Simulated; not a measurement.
# PbSe: dielectric function and electron energy loss

Clausthalite (PbSe), cubic, space group Fm3̄m (No. 225); a = 6.121 Å. The run used r²SCAN, for independent particles, on a mesh of 10 × 10 × 10 k-points, with Gaussian lines of 0.17 eV full width, widened afterwards by a Gaussian of 0.60 eV.

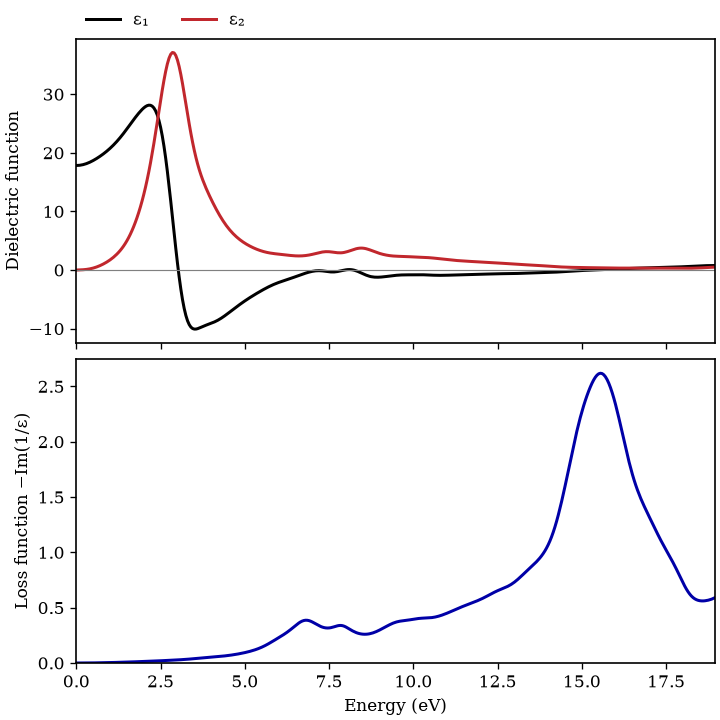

Up to 19 eV, where the spectrum ends, the loss function is highest at 15.6 eV. At the peak ε₁ is 0.06 and ε₂ 0.37.

The loss is that of the limit of small momentum transfer. Local fields are left out. Spin–orbit coupling, sizeable for Pb, isn't included.

Unless a measurement is named, the values are calculated.

Cost of the run (SCF and optical response, r2SCAN, PbSe, 2 atoms, k-mesh 6×6×6, cutoff 500 eV, dense mesh 10×10×10): 17 s of wall time on 4 threads of Arm Neoverse V1, shared host.
